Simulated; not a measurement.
# Infrared lines of CaC₂

CaC₂ (space group R3̄m, No. 166), a = 3.770 Å and c = 11.558 Å. The modes were computed with LDA by linear response (a plane-wave cutoff of 420 eV and 9 × 9 × 9 k-points), at the computed lattice constants. Each line is drawn with a width of 12 cm⁻¹, chosen for the plot; the lines are those of transverse modes, and the longitudinal ones of polar modes lie higher.

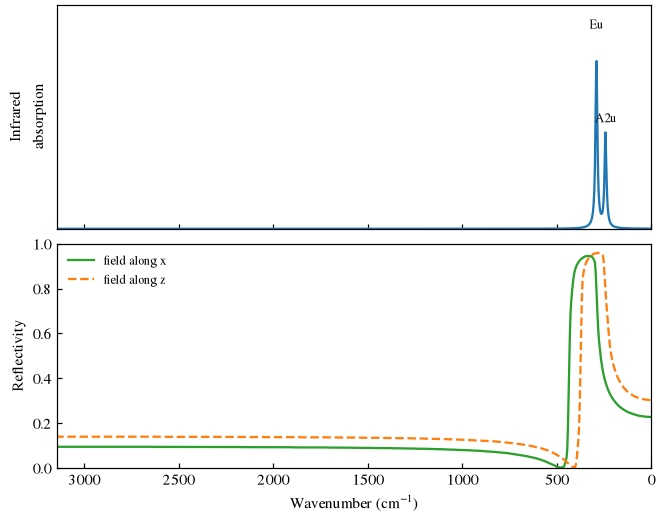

The primitive cell has three atoms, so there are 6 optical modes at the zone centre; they fall on four frequencies. The strongest infrared line is the Eu one at 290.9 cm⁻¹. With the field along x more than 80 % of the light is reflected from about 290 to 415 cm⁻¹: the reststrahlen band. The reflectivity treats each mode as an oscillator whose damping is assumed to be 2 % of its frequency.

| frequency (cm⁻¹) | modes | symmetry | infrared (strongest = 100) |
| --- | --- | --- | --- |
| 242.7 | 1 | A2u | 56 |
| 267.4 | 2 | Eg | 0 |
| 290.9 | 2 | Eu | 100 |
| 1934.5 | 1 | A1g | 0 |

The structure is taken as given: this run doesn't tell whether it is the form that the compound takes at room conditions.

Run time: 49 s on 2 threads of Arm Neoverse V1, shared host (DFPT phonons, LDA, CaC2, 3 atoms, k-mesh 9×9×9, cutoff 420 eV).
